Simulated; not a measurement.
**Run report: EuSn, single-point calculation (part 1 of 2)**

System: EuSn (Cmcm, 4 atoms in the cell).
Method: DFT, LDA, PAW with the program's default frozen-core files, scalar-relativistic, spin-polarised.

The structure derives from a Materials Project entry. It belongs to a series of runs on one base structure; here: free moments from the typed start, PAW files. Figures and captions count atoms from 1; the log counts them from 0 in places.

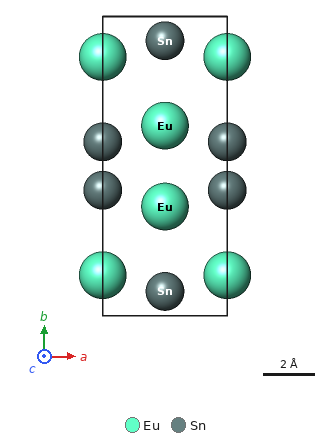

*The input geometry (spheres-only view of the cell 2 times as large as that of the calculation, set on its symmetry axes, along the c axis). An atom can appear more than once, as a periodic image.*

Input
```yaml
crystal:
  lattice:
    - [2.4652846064, -5.9210169305, 0.0]
    - [2.4652846064, 5.9210169305, 0.0]
    - [0.0, 0.0, 4.45639327]
  atoms:
    - { symbol: Eu, position: [0.86476773, 0.13523227, 0.25], spin: 7.0 }
    - { symbol: Eu, position: [0.13523227, 0.86476773, 0.75], spin: 7.0 }
    - { symbol: Sn, position: [0.41906496, 0.58093504, 0.75] }
    - { symbol: Sn, position: [0.58093504, 0.41906496, 0.25] }
magnetization:
  spin_polarized: true
kpoints:
  mp_grid: { grid: [7, 7, 7] }
scf:
  occupations: { method: fermi_dirac, width: 0.1 }
hamiltonian:
  xc: lda
  pseudopotentials: { kind: paw }
output:
  forces: true
  stress: true
  eigenvalues: true
  populations: true
  dos: { projected: true, de: 0.1, e_range: [-8, 5] }
  write_density: true
  write_potential: true
  elf: true
  volumetric_format: npy
```

Launch command:
```bash
dft run input.yaml --threads 2 --pin off --max-ram 6144MiB --backend cpu --events-out ev --progress --plain --runs-dir out
```

Output
```
Eu: projections on atomic orbitals take those of the free atom [Kr 4d10] 4f7 5s2 5p6 5d0 6s2, of charge +0.00 (hamiltonian.pseudopotentials.projection_atoms); the dataset's partial waves leave at most 1.0e-3 of an orbital's norm unspanned inside its sphere
Engine: dft, aarch64-unknown-linux-gnu
Pseudopotentials: kind: paw
Pseudopotential: Eu, paw, valence charge 17, recommended cutoff 420 eV (normal), Eu.paw
Pseudopotential: Sn, paw, valence charge 14, recommended cutoff 420 eV (normal), Sn.paw
Functional definition: SPW92
  exchange = slater_x
  correlation = pw_c
Crystal: 4 atoms, lattice volume = 130.100 Å³
Basis set: ecut = 420 eV, 2521 PW (Γ)
Bands: 46, of which v1, the nominal top of the filled ones, is band 31 counted from 1 (30 counted from 0)
Symmetry: 8 space group operations
Space group: Cmcm (ITA 63), of the structure as read, at distance tolerance 5.1e-5 Å
Magnetic group: BNS 63.457 (UNI 555), of the structure as read, at distance tolerance 5.1e-5 Å
k-points: 64 of 343
Non-local potential: Eu, projectors of the file, l = 0: 3, l = 1: 2, l = 2: 2, l = 3: 3
Non-local potential: Sn, projectors of the file, l = 0: 2, l = 1: 2, l = 2: 2, l = 3: 2
PAW form: soft (Blöchl's): semilocal exchange-correlation on the pseudo side does not see the compensation charge
PAW frozen core: Eu, regenerated for the run's functional, and the local potential with it (the file was generated under x = pbe(κ = 0.804, μ = 0.2195149727645171), c = pbe(β = 0.06672455060314922))
PAW frozen core: Sn, regenerated for the run's functional, and the local potential with it (the file was generated under x = pbe(κ = 0.804, μ = 0.2195149727645171), c = pbe(β = 0.06672455060314922))
PAW one-centre angular grid: Eu, 590 points (default); XC on 64 Gauss nodes
PAW one-centre angular grid: Sn, 590 points (default); XC on 64 Gauss nodes
Initial density: superposition of atomic densities (chi_scale 0.1, normalization cell)
Starting moments: Σ|m| = 14 μB on 2 of 4 sites
Initial wavefunctions: pseudopotential atomic-orbital guess
Functional: x = slater, c = lda
iter 1 solved again at ethr=1.66e-3 eV; its pass at ethr=3.10e-3 eV (dr2=1.03e0 eV) is discarded
SCF iter   1: F=—  HF=-28892.170728 eV  |F-HF|=—  |Δ(HF+E_count)|=         —  Δρ=3.55e-2 (↑3.55e-2 ↓1.74e-2)  dr2=1.03e0  dr2_m=7.04e-1  M=13.851 μB ∫|m|=13.940 μB  β_m=0.30  ethr=1.66e-3  ⟨swp⟩=1.0  Hψ=29896  notcnv=0
Mixer restart at iter 1: flushing history
preconditioner: auto → Kerker (q_TF=auto, 2.411 Å⁻¹)  [metal: Δε(μ)=0.026 eV  Ē_g=15.206 eV  σ=0.100 eV  W_gap=0.07  n_scr=26 (ndim 8)  ℏωp=24.8 eV  f_vac=0.000  D(μ)=8.79/eV (n_scr^D=100)]
spin=Collinear: Kerker preconditioning applied to the charge; magnetization (m = ρ↑ − ρ↓) channel mixes plain (no charge-response kernel on spin).
SCF iter   2: F=—  HF=-28892.466137 eV  |F-HF|=—  |Δ(HF+E_count)|=   2.95e-1  Δρ=2.21e-2 (↑2.21e-2 ↓1.25e-2)  dr2=5.36e-1  dr2_m=2.92e-1  M=13.845 μB ∫|m|=13.934 μB  β_m=0.48  ethr=1.66e-3  ⟨swp⟩=2.8  Hψ=9800  notcnv=0
SCF iter   3: F=—  HF=-28892.928068 eV  |F-HF|=—  |Δ(HF+E_count)|=   4.62e-1  Δρ=1.22e-2 (↑1.22e-2 ↓4.61e-3)  dr2=2.38e-1  dr2_m=6.09e-2  M=13.932 μB ∫|m|=14.029 μB  β_m=0.66  ethr=8.65e-4  ⟨swp⟩=3.0  Hψ=11260  notcnv=0
SCF iter   4: F=—  HF=-28893.285247 eV  |F-HF|=—  |Δ(HF+E_count)|=   3.57e-1  Δρ=4.75e-3 (↑4.75e-3 ↓2.31e-3)  dr2=8.32e-2  dr2_m=4.29e-3  M=14.066 μB ∫|m|=14.170 μB  β_m=0.83  ethr=3.84e-4  ⟨swp⟩=3.4  Hψ=12802  notcnv=0  defer=4
SCF iter   5: F=—  HF=-28893.349909 eV  |F-HF|=—  |Δ(HF+E_count)|=   6.47e-2  Δρ=1.64e-3 (↑1.64e-3 ↓1.01e-3)  dr2=1.71e-2  dr2_m=2.57e-4  M=14.139 μB ∫|m|=14.240 μB  β_m=0.86  ethr=1.34e-4  ⟨swp⟩=3.1  Hψ=13754  notcnv=0  defer=30
SCF iter   6: F=—  HF=-28893.346595 eV  |F-HF|=—  |Δ(HF+E_count)|=   3.31e-3  Δρ=5.07e-4 (↑4.72e-4 ↓5.07e-4)  dr2=1.59e-3  dr2_m=2.74e-5  M=14.145 μB ∫|m|=14.244 μB  β_m=0.93  ethr=2.77e-5  ⟨swp⟩=2.5  Hψ=11585  notcnv=0  defer=78
SCF iter   7: F=—  HF=-28893.347274 eV  |F-HF|=—  |Δ(HF+E_count)|=   6.79e-4  Δρ=1.70e-4 (↑1.70e-4 ↓1.39e-4)  dr2=3.03e-4  dr2_m=4.10e-6  M=14.134 μB ∫|m|=14.233 μB  β_m=0.96  ethr=2.56e-6  ⟨swp⟩=2.0  Hψ=10094  notcnv=0  defer=58
SCF iter   8: F=—  HF=-28893.347223 eV  |F-HF|=—  |Δ(HF+E_count)|=   5.10e-5  Δρ=1.96e-4 (↑1.96e-4 ↓3.61e-5)  dr2=6.25e-5  dr2_m=1.15e-5  M=14.136 μB ∫|m|=14.235 μB  β_m=0.98  ethr=4.89e-7  ⟨swp⟩=2.2  Hψ=7558  notcnv=0  defer=57
SCF iter   9: F=—  HF=-28893.347271 eV  |F-HF|=—  |Δ(HF+E_count)|=   4.81e-5  Δρ=4.74e-5 (↑4.74e-5 ↓1.18e-5)  dr2=3.63e-6  dr2_m=6.42e-7  M=14.136 μB ∫|m|=14.235 μB  β_m=0.99  ethr=1.01e-7  ⟨swp⟩=2.0  Hψ=9905  notcnv=0  defer=55
SCF iter  10: F=—  HF=-28893.347278 eV  |F-HF|=—  |Δ(HF+E_count)|=   6.63e-6  Δρ=6.74e-6 (↑6.74e-6 ↓3.73e-6)  dr2=1.51e-7  dr2_m=8.24e-9  M=14.135 μB ∫|m|=14.235 μB  β_m=1.00  ethr=5.85e-9  ⟨swp⟩=2.1  Hψ=10030  notcnv=0  defer=53
SCF iter  11: F=—  HF=-28893.347278 eV  |F-HF|=—  |Δ(HF+E_count)|=   2.00e-8  Δρ=1.54e-6 (↑1.49e-6 ↓1.54e-6)  dr2=1.42e-8  dr2_m=1.06e-10  M=14.135 μB ∫|m|=14.235 μB  β_m=0.95  ethr=2.44e-10  ⟨swp⟩=2.0  Hψ=9897  notcnv=0  defer=53
SCF iter  12: F=—  HF=-28893.347278 eV  |F-HF|=—  |Δ(HF+E_count)|=   1.82e-9  Δρ=2.26e-6 (↑2.26e-6 ↓3.78e-7)  dr2=7.55e-9  dr2_m=1.58e-9  M=14.135 μB ∫|m|=14.235 μB  β_m=0.98  ethr=2.30e-11  ⟨swp⟩=2.0  Hψ=9679  notcnv=0  defer=53
SCF iter  13: F=-28893.347278 eV  HF=-28893.347278 eV  |F-HF|=8.85e-8  |Δ(HF+E_count)|=   1.51e-8  Δρ=8.32e-6 (↑8.32e-6 ↓4.03e-7)  dr2=8.57e-8  dr2_m=2.06e-8  M=14.135 μB ∫|m|=14.234 μB  ethr=1.22e-11  ⟨swp⟩=8.6  Hψ=38698  notcnv=0
SCF 1 converged in 13 iterations: F = -28893.347278 eV  dr2 = 8.57e-8
  greatest PAW one-centre occupation: 1.000 electrons in one spin orbital (limit 2), on the Eu atom at site 1 (counted from 0), in its partial waves of l = 0
```

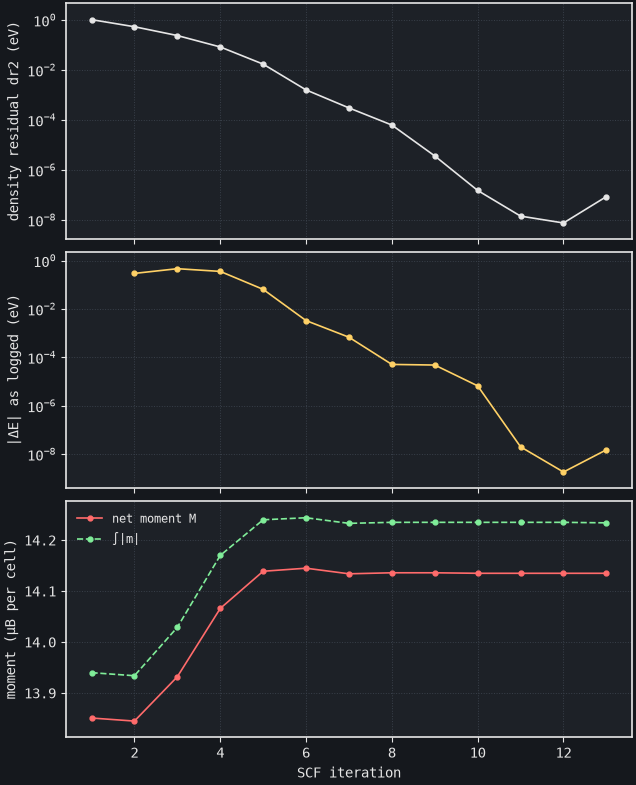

*Convergence of the self-consistent field: density residual dr2, size of the energy change and magnetic moment against the SCF iteration.*

The residual comes down, with one marked jump up, by a factor of about 10, at step 13. The net moment goes from 13.9 to 14.1 μB per cell.

```
the search or the solves at the SCF's close seem to have found levels that the self-consistency loop had missed (the run counts 1). By its estimate they hold under 1e-12 electrons; where the run keeps them, the occupations were computed again with them
SCF converged after 13 iterations
Magnetization: 14.1354 μB (38.0677 up, 23.9323 down)
Absolute magnetization: 14.2348 μB (∫|ρ↑−ρ↓|, with the PAW one-centre terms)
Spin contamination: 0.0417 ħ² per cell (⟨S²⟩ above its minimum at these occupations)
Per-site moments (μB) at R_I (Å): [(6.8164833052904745, 1.3864769844084703), (6.816483305290472, 1.3864769844084703), (-0.01572117054932912, 1.2124451153286642), (-0.015721170549329866, 1.2124451153286642)]
Free energy (F): -28893.347278 eV
Harris-Foulkes:  -28893.347278 eV  (|F-HF|=8.85e-8)
Internal energy: -28893.160020 eV  (E = F + TS)
E sigma→0 (E₀):  -28893.253649 eV
Entropy (-TS):   -0.187258 eV (-46.814 meV/atom)
Fermi energy:    9.982212 eV
--- Per-component energies (eV) ---
  E_band       = -235.330726
  E_kinetic    = 1082.920061
  E_local      = -5991.989523  (includes V_loc(G=0)·N_el)
  E_nonlocal   = 896.313010
  E_hartree    = 2771.809624
  E_xc         = -1110.101022
  E_vxc        = -603.267246  (∫ρ·V_xc dr)
  E_paw        = -20365.804735  (= ΣΔE_a)
  E_vpaw       = -1162.948172  (= ΣTr[D̂ρ^β])
  E_aug_tail   = -0.000001  (compensation charges beyond the density's cutoff)
  E_ewald      = -6179.427009
  E_core_change = 3.119573  (= ΣΔE_core)
  E_smearing   = -0.187258  (= −TS)
  E_closure    = 0.000000  (closes the sum)
  Σ components = -28893.347278   (vs F -28893.347278, Δ=0.00e0)
--- Forces (eV/Å), atoms counted from 1 ---
  atom   1  Eu    -0.00000000    -0.07661907     0.00000000
  atom   2  Eu     0.00000000     0.07661907     0.00000000
  atom   3  Sn    -0.00000000     0.09591778     0.00000000
  atom   4  Sn     0.00000000    -0.09591778     0.00000000
  max |Σ_I F_I| component: 2.78e-17 eV/Å
--- Stress (GPa, compression-positive) ---
       -4.608761      -0.000000      -0.000000
       -0.000000      -3.772529       0.000000
       -0.000000       0.000000      -3.955438
  P = ⅓ Tr σ = -4.1122 GPa (-41.122 kbar)
--- Band table (eV; the first three rows and the last of 128) ---
  k-point 0 ↑: bands = ["-31.4141", "-31.3974", "-11.1129", "-11.0118", "-10.9212", "-10.9203", "-10.8698", "-10.8529", "-10.8329", "-10.8230", "-10.7636", "-10.7515", "-10.2645", "-10.1669", "-10.1579", "-10.1538", "-10.0755", "-10.0565", "0.7812", "4.3007", "7.7456", "8.3759", "8.7725", "9.4080", "9.4090", "9.4819", "9.5094", "9.5317", "9.5356", "9.5495", "9.5500", "9.5521", "9.5638", "9.5893", "9.6098", "9.6552", "9.6889", "9.8386", "10.6361", "10.7590", "11.5013", "12.3701", "12.5273", "12.7063", "12.9690", "13.0441"]
  k-point 1 ↑: bands = ["-31.4130", "-31.3979", "-11.1044", "-11.0001", "-10.9383", "-10.9268", "-10.8832", "-10.8609", "-10.8230", "-10.8192", "-10.7674", "-10.7569", "-10.2548", "-10.1634", "-10.1532", "-10.1446", "-10.0837", "-10.0722", "0.9489", "4.2771", "7.8435", "7.8897", "8.3564", "9.3739", "9.4438", "9.4564", "9.5130", "9.5267", "9.5346", "9.5358", "9.5568", "9.5641", "9.5708", "9.5779", "9.5906", "9.5973", "9.6400", "10.3196", "10.5266", "10.5696", "11.3655", "11.8712", "12.6474", "12.9077", "13.0943", "13.1193"]
  k-point 2 ↑: bands = ["-31.4100", "-31.3995", "-11.0786", "-10.9703", "-10.9637", "-10.9491", "-10.9187", "-10.8789", "-10.8165", "-10.8026", "-10.7763", "-10.7699", "-10.2280", "-10.1729", "-10.1249", "-10.1234", "-10.1090", "-10.1073", "1.4385", "3.9660", "7.0734", "8.2131", "8.3474", "9.1680", "9.2621", "9.4767", "9.5148", "9.5196", "9.5245", "9.5422", "9.5652", "9.5678", "9.5731", "9.5803", "9.5879", "9.5887", "9.6091", "9.7728", "9.9445", "10.4426", "11.5706", "11.8859", "12.9817", "13.2129", "13.3488", "13.4722"]
  k-point 63 ↓: bands = ["-28.4962", "-28.4944", "-11.0388", "-10.9920", "-10.9333", "-10.9309", "-10.9189", "-10.8929", "-10.8096", "-10.8047", "-10.7729", "-10.7724", "-8.1245", "-8.1104", "-7.9582", "-7.9333", "-7.8570", "-7.8418", "2.5301", "3.4253", "6.6094", "7.4042", "9.0368", "9.3858", "10.6821", "11.0950", "12.3492", "12.4883", "12.8056", "12.8946", "13.4856", "13.7250", "13.9801", "13.9924", "14.0208", "14.0362", "14.0663", "14.0709", "14.0789", "14.0813", "14.1529", "14.2160", "14.2382", "14.3640", "14.5293", "14.7515"]
--- Löwdin populations: 4 sites ---
  site symbol       q [e]    m [muB]
     0     Eu     16.8529     7.0797
     1     Eu     16.8529     7.0797
     2     Sn     14.1084    -0.0221
     3     Sn     14.1084    -0.0221
  spilling = 0.001250 (of n_electrons = 62.000000)
```

Run time: the run behind this (4 atoms in its input) needed 53 s of wall time on 2 threads of Arm Neoverse V1, with a peak memory of 0.76 GiB. The host was shared with other jobs. The program was a development build.
